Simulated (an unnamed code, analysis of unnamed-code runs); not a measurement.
# V_O (+1) in a 56-atom cell of Na2WO4 (Fd-3m), part 2 of 2

One charge state (+1) of a vacancy in Na2WO4 (Fd-3m), run in a cell of 56 host atoms with 1 O taken out.

unnamed code; plane-wave PAW DFT, PBEsol; relaxation and single points of a defect supercell at fixed charge in a uniform background.

So far: Set-up; Geometry, PBEsol.

## (3) Single point on the relaxed structure

Level of this step: plane-wave PAW DFT, PBEsol; single point of a charged defect supercell on the structure relaxed with PBEsol (unnamed code).

This run also reports how far each state near the gap is spread, and the spin density at the nuclei.

The input, qp1_M1.point/input.yaml:

```yaml
crystal:
  checkpoint: "../qp1_M1.relax_smeared.run"
  host: checkpoint
total_charge: 1
basis:
  ecutwfc: 420
  xc_grid: 2
hamiltonian:
  xc: pbesol
kpoints:
  mp_grid: { grid: [1, 1, 1] }
magnetization:
  spin_polarized: true
  initial_magnetization: 1
  spin_locking: { lock_magnetization: hard }
scf:
  occupations: { method: fermi_dirac, width: 0.01 }
  max_iter: 60
output:
  forces: true
  eigenvalues: true
  charged_corrections:
    epsilon: 2.87
    static_epsilon: 6.09
    defect_position: [0.386712, 0.386712, 0.386712]
  eigenstates: { localisation: true }
  populations: true
  efg: {}
  band_densities: [{ bands: [v1, v1] }, { bands: [c1, c1] }]
  write_density: true
  write_potential: true
  volumetric_format: npy
  elf: true
checkpoint:
  read: "../qp1_M1.relax_smeared.run"
  write: "../qp1_M1.point.run"
  compress: false
  write_wavefunctions: false
  write_every: 100000
```

The run is started by

```console
> dft run input.yaml --threads 4 --pin off --max-ram 7536MiB --backend cpu --events-out ev --progress --plain --runs-dir out
```

Numbers of over 12 decimals in the logs are rounded to 6 here.

What it wrote:

```text
[...]
crystal.checkpoint: the structure is that of <dir>, a `relax` run, at its step 6: its result, under pbesol at a charge of 1 e; 55 atoms read, 0 with a starting moment; crystal.structure_sha256 for this input is
W: output.efg is read without spin–orbit coupling, which moves field gradients at and beside such atoms by some per cent and up to a factor of two; PAW files take it under magnetization.noncollinear and magnetization.spin_orbit
[...]
Crystal: 55 atoms, lattice volume = 755.835 Å³
Basis set: ecut = 420 eV, 14771 PW (Γ), exchange–correlation on 128×128×128 points (8 copies of the dense FFT grid, shifted against one another)
Bands: 276, of which v1, the nominal top of the filled ones, is band 221 counted from 1 (220 counted from 0)
Symmetry: 1 space group operations
[...]
k-points: 1
[...]
Starting moments: Σ|m| = 1 μB on 55 of 55 sites; this step starts from the density that it was given
[...]
SCF iter   1: F=—  HF=-123096.184403 eV  |F-HF|=—  |Δ(HF+E_count)|=         —  Δρ=5.55e-7 (↑5.55e-7 ↓5.12e-7)  dr2=1.21e-8  dr2_m=1.37e-11  M=1.000 μB ∫|m|=1.121 μB  β_m=0.30  ethr=8.63e-12  ⟨swp⟩=3.0  Hψ=1330  notcnv=0
[...]
SCF iter   2: F=-123096.184403 eV  HF=-123096.184403 eV  |F-HF|=3.71e-9  |Δ(HF+E_count)|=  9.31e-10  Δρ=2.75e-7 (↑2.75e-7 ↓2.54e-7)  dr2=4.55e-9  dr2_m=7.42e-12  M=1.000 μB ∫|m|=1.121 μB  ethr=2.73e-12  ⟨swp⟩=7.0  Hψ=2369  notcnv=0
SCF 1 converged in 2 iterations: F = -123096.184403 eV  dr2 = 4.55e-9
[...]
SCF converged after 2 iterations
Magnetization: 1.0000 μB (221.0000 up, 220.0000 down)
Absolute magnetization: 1.1224 μB (∫|ρ↑−ρ↓|, with the PAW one-centre terms)
[...]
Per-site moments (μB) at R_I (Å): [(0.000491926, 0.942024), (-1.32643355238529e-5, 0.978125), (8.643981112599918e-5, 0.973157), [... 52 left out ...]
Free energy (F): -123096.184403 eV
[...]
Internal energy: -123096.184403 eV  (E = F + TS)
E sigma→0 (E₀):  -123096.184403 eV
Fermi energy:    6.019566 (↑ 6.687060, ↓ 5.522579) eV
[...]
--- Forces (eV/Å), atoms counted from 1 ---
  atom   1  Na    -0.00089221     0.00064984    -0.00008268
  atom   2  Na    -0.00046458    -0.00199236    -0.00081402
  [... 2 atoms left out ...]
  atom   5  Na     0.00062092    -0.00061403     0.00097342
  [... 3 atoms left out ...]
  atom   9  Na    -0.00014760     0.00023662    -0.00036759
  [... 14 atoms left out ...]
  atom  24  W      0.00208264     0.00285723     0.00030050
  [... 1 atom left out ...]
  atom  26  O     -0.00190649    -0.00191044     0.00019552
  [... 2 atoms left out ...]
  atom  29  O     -0.00010446    -0.00075814    -0.00093758
  [... 4 atoms left out ...]
  atom  34  O      0.00039226    -0.00033350    -0.00190928
  [... 7 atoms left out ...]
  atom  42  O      0.00206343     0.00283347     0.00339296
  [... 4 atoms left out ...]
  atom  47  O      0.00294404     0.00275802     0.00372749
  [... 4 atoms left out ...]
  atom  52  O      0.00335538     0.00351426     0.00208934
  [... 3 atoms left out ...]
  max |Σ_I F_I| component: 8.42e-5 eV/Å
--- PAW observables at the nuclei: V_zz in 10²¹ V/m², potentials from the cell's mean, atoms counted from 1 ---
  atom   1  Na V_zz =    +1.284235   η = 0.4310   by run symmetry: allowed
            electrostatic potential = -979.584268 V   contact ρ = 5876.096824 e/Å³   contact ρ_s (e/Å³): all electrons +0.022768, valence +0.022042
  [... 6 lines on atoms farther from the defect left out ...]
  atom   5  Na V_zz =    +1.280860   η = 0.4333   by run symmetry: allowed
[...]
atom   9  Na V_zz =    +1.283276   η = 0.4310   by run symmetry: allowed
[...]
atom  24  W  V_zz =   +60.426159   η = 0.0011   by run symmetry: allowed
[...]
atom  26  O  V_zz =    +1.662177   η = 0.4133   by run symmetry: allowed
[...]
atom  29  O  V_zz =    +1.661989   η = 0.4144   by run symmetry: allowed
[...]
atom  34  O  V_zz =    +1.660910   η = 0.4145   by run symmetry: allowed
[...]
atom  42  O  V_zz =    +5.053909   η = 0.5376   by run symmetry: allowed
[...]
atom  47  O  V_zz =    +5.053646   η = 0.5379   by run symmetry: allowed
[...]
atom  52  O  V_zz =    +5.055222   η = 0.5384   by run symmetry: allowed
[...]
--- Charged-cell corrections in eV (Makov–Payne, q = +1.000 e, ε = 2.870 of the electrons, 6.090 with the ions) ---
[...]
E_corr1          = +0.781392  (monopole, q²α_M/2εL)
  F Makov-Payne    = n/a  (the rows are of the electrons' constant alone; dft place-levels tells what screens the charge)
[...]
--- Band table (eV) ---
[...]
--- Löwdin populations: 55 sites ---
  site symbol       q [e]    m [muB]
     0     Na      8.2644     0.0140
     1     Na      8.2614     0.0001
  [... 2 atoms left out ...]
     4     Na      8.2644     0.0140
  [... 3 atoms left out ...]
     8     Na      8.2644     0.0140
  [... 14 atoms left out ...]
    23      W     12.5262     0.8559
  [... 1 atom left out ...]
    25      O      6.7393     0.0077
  [... 2 atoms left out ...]
    28      O      6.7394     0.0077
  [... 4 atoms left out ...]
    33      O      6.7394     0.0077
  [... 7 atoms left out ...]
    41      O      6.6334    -0.0062
  [... 4 atoms left out ...]
    46      O      6.6336    -0.0062
  [... 4 atoms left out ...]
    51      O      6.6334    -0.0062
  [... 3 atoms left out ...]
  spilling = 0.004533 (of n_electrons = 441.000000)
--- Band densities, each state counted as filled ---
  window                                       electrons  max residual (eV)  cut levels
  bands: [v1, v1]                    1.000000 + 1.000000             5.1e-5           0
  bands: [c1, c1]                    1.000000 + 1.000000             2.4e-5           2
```

It took 6.3 s on 4 threads of AMD EPYC 9R45, shared host; peak memory 1.4 GiB; 22 s of CPU time.

States next to the filling edge at the first k-point, on the run's own zero (eigenstates.tsv). The participation number counts the atoms that a state is spread over, of 55; bands count from 0.

| spin | band | energy (eV) | occupation | participation | largest share on | share |
| --- | --- | --- | --- | --- | --- | --- |
| down | 214 | 4.239 | 1.00 | 14.5 | O30 | 0.11 |
| down | 215 | 4.261 | 1.00 | 15.4 | O40 | 0.12 |
| down | 216 | 4.261 | 1.00 | 15.4 | O40 | 0.12 |
| down | 217 | 4.317 | 1.00 | 22.2 | O28 | 0.07 |
| down | 218 | 4.318 | 1.00 | 22.3 | O32 | 0.07 |
| down | 219 | 4.327 | 1.00 | 22.4 | O48 | 0.06 |
| down | 220 | 6.712 | 0.00 | 2.4 | W24 | 0.64 |
| down | 221 | 8.461 | 0.00 | 2.6 | W24 | 0.58 |
| down | 222 | 8.462 | 0.00 | 2.6 | W24 | 0.58 |
| down | 223 | 9.354 | 0.00 | 35.9 | W24 | 0.09 |
| down | 224 | 9.548 | 0.00 | 16.9 | W17 | 0.13 |
| up | 215 | 4.260 | 1.00 | 15.5 | O40 | 0.11 |
| up | 216 | 4.260 | 1.00 | 15.5 | O40 | 0.12 |
| up | 217 | 4.314 | 1.00 | 22.2 | O53 | 0.06 |
| up | 218 | 4.314 | 1.00 | 22.3 | O45 | 0.07 |
| up | 219 | 4.323 | 1.00 | 22.2 | O48 | 0.06 |
| up | 220 | 5.327 | 1.00 | 2.6 | W24 | 0.62 |
| up | 221 | 8.054 | 0.00 | 2.7 | W24 | 0.56 |
| up | 222 | 8.055 | 0.00 | 2.7 | W24 | 0.56 |
| up | 223 | 9.206 | 0.00 | 29.7 | W24 | 0.11 |
| up | 224 | 9.537 | 0.00 | 19.0 | W17 | 0.12 |
| up | 225 | 9.565 | 0.00 | 7.4 | W17 | 0.32 |

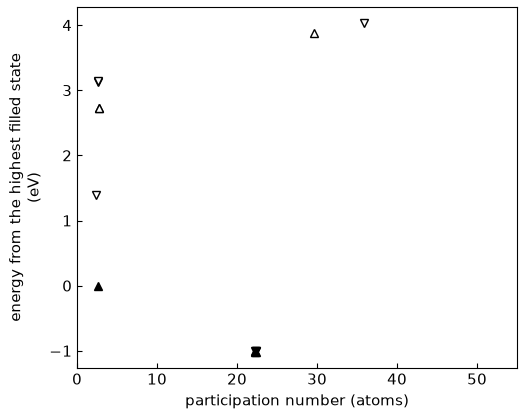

States next to the filling edge at the first k-point: energy against spread. Filled marks are occupied, open marks empty; triangles up and down are the spins.

Under PBEsol at the zone centre alone, the highest filled state is spin up, spread over 3 of 55 atoms, and the lowest empty one, 1.39 eV above it, is spin down, spread over 2 of 55 atoms.

Valence electrons by atom (Löwdin), nearest atoms first, with the excess over far atoms of the same element, which can also hold differences between inequivalent host sites (the log counts sites from 0):

| atom | distance from the centre (Å) | electrons | excess |
| --- | --- | --- | --- |
| W24 | 2.03 | 12.526 | 0.269 |
| Na1 | 2.60 | 8.264 | 0.002 |
| Na9 | 2.61 | 8.264 | 0.002 |
| Na5 | 2.61 | 8.264 | 0.002 |
| O42 | 2.99 | 6.633 | -0.096 |
| O52 | 2.99 | 6.633 | -0.096 |
| O47 | 2.99 | 6.634 | -0.095 |
| O34 | 3.11 | 6.739 | 0.010 |

The largest moments in the atoms' spheres: W24 0.19, O52 -0.01, O47 -0.01, O42 -0.01, O25 0.01, O35 0.01 μB.

Isotropic hyperfine couplings from the contact spin densities (Fermi contact term with core polarisation, no dipolar part), the largest:

| atom | isotope | distance from the centre (Å) | contact spin density (e/Å³) | A (MHz) |
| --- | --- | --- | --- | --- |
| W24 | 183W | 2.03 | 54.0 | 1507.3 |
| O42 | 17O | 2.99 | 0.0661 | -5.9 |
| O47 | 17O | 2.99 | 0.0661 | -5.9 |
| O52 | 17O | 2.99 | 0.0661 | -5.9 |
| O25 | 17O | 3.12 | 0.0634 | -5.7 |
| O34 | 17O | 3.11 | 0.0634 | -5.7 |
| O35 | 17O | 3.12 | 0.0634 | -5.7 |
| O29 | 17O | 3.11 | 0.0634 | -5.7 |
| O26 | 17O | 3.11 | 0.0633 | -5.7 |
| O31 | 17O | 3.12 | 0.0631 | -5.7 |

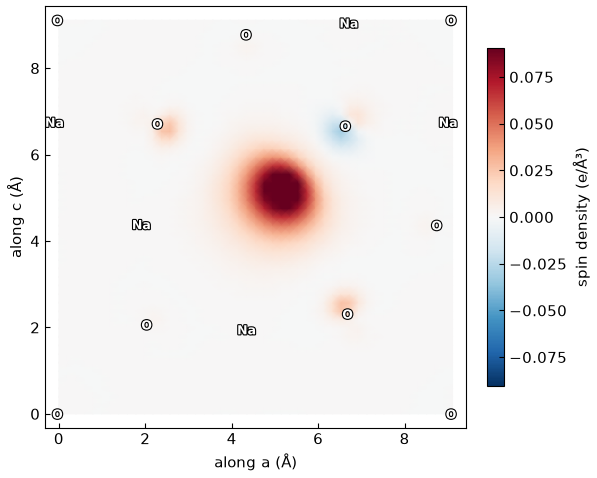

Spin density in the ac plane at fractional y = 0.387, through the centre, with atoms of Na and O within 0.45 Å of it.

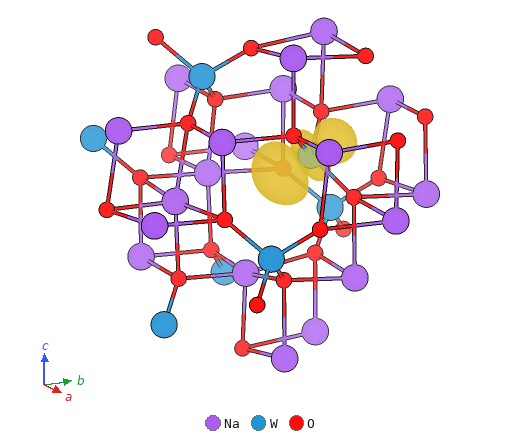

Surface of spin density = 0.049 e/Å³, which holds about 50 % of the integral of its size. Atoms within 5.5 Å of the centre are drawn.

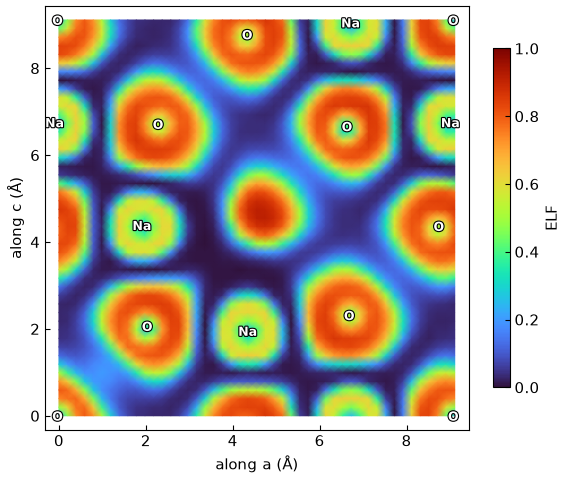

ELF in the ac plane at fractional y = 0.387, through the centre, with atoms of Na and O within 0.45 Å of it. It is the smooth field of the valence electrons, not physical close to the nuclei.

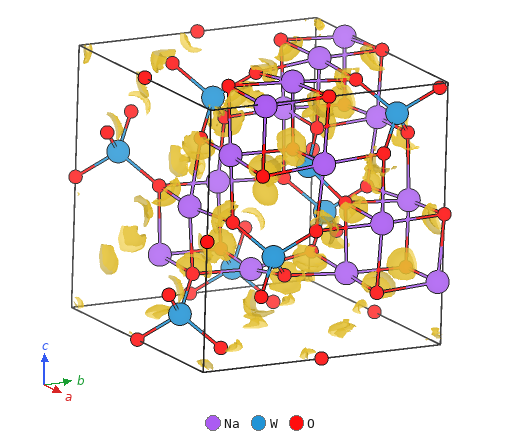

Surface of ELF = 0.84. Bonds to atoms that aren't drawn are left out.

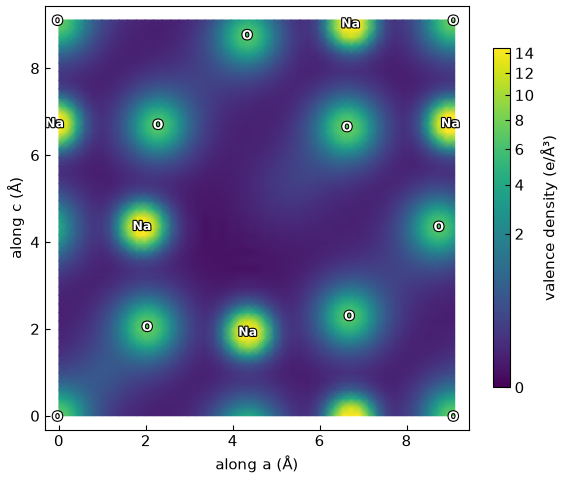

Valence density in the ac plane at fractional y = 0.387, through the centre, with atoms of Na and O within 0.45 Å of it. It is the smooth field of the valence electrons, not physical close to the nuclei. The colour scale is stretched toward low values.

From the caveats of place-levels on the PBEsol run of this state at the zone centre alone, each cut to its opening words:

- charge +1 (1 μB): its only k-point is the zone centre, where a defect's energies can be off by tenths of an eV or more
- charge +1 (1 μB): flagged: stability check not made

## (4) Summary of results

```yaml
charge: +1
total_moment: 1.00 μB, locked in the input
energy_gained_in_the_first_finished_relaxation_of_this_state_as_set_up: 1.86 eV, from the randomly displaced start
largest_displacement_from_the_ideal_sites: 0.24 Å
atoms_nearest_to_the_centre: W 2.03, Na 2.60, Na 2.61, Na 2.61, O 2.99, O 2.99, O 2.99 Å
highest_filled_state_at_the_first_k_point: spin up, spread over 3 of 55 atoms
lowest_empty_state_at_the_first_k_point: 1.39 eV above it, spin down, spread over 2 of 55 atoms
largest_contact_hyperfine_coupling: 1507 MHz (183W, W24)
```

In words: At charge +1 the cell relaxes by 1.86 eV from its start (a figure that depends in part on that start) in its first finished relaxation; after the last one (PBEsol) atoms stand up to 0.24 Å from the ideal sites; at the first k-point the highest filled state is spread over 3 of 55 atoms and the lowest empty one lies 1.39 eV above it. place-levels (PBEsol) holds charge +1 at 1 μB. The energy fell by 1.859 eV from the randomly displaced start; against the sites as typed, W24 ends farthest off, by 0.24 Å, once the mean shift is taken out. Against a neutral run at the same places, place-levels reads the difference in charge as narrow (1.12 Å where it is widest against the cell, wide from 1.58 Å); the carrier so read can be that of either run. Limits: sampling at the zone centre alone can move energies of charged and open-shell states by tenths of an eV or more in cells of this size; PBEsol makes the gap too small and tends to spread out bound carriers; spin–orbit coupling, which can matter with heavy atoms, is left out.

[Logs are printed without paths, hosts, clocks, repeated set-up lines and the standing remarks that a program may print on its own settings, such as how far it seeks lower states.]

[Hosts, paths, dates, database ids (printed as entryN), source tags and the programs' standing remarks are cut or masked in the printed files.]

[A defect's name tells the site on which it was built; relaxed atoms can leave that site.]

[For some hosts the program warned that the k-mesh of the response run may be too coarse for force constants and the static dielectric constant; such warnings are not shown here.]
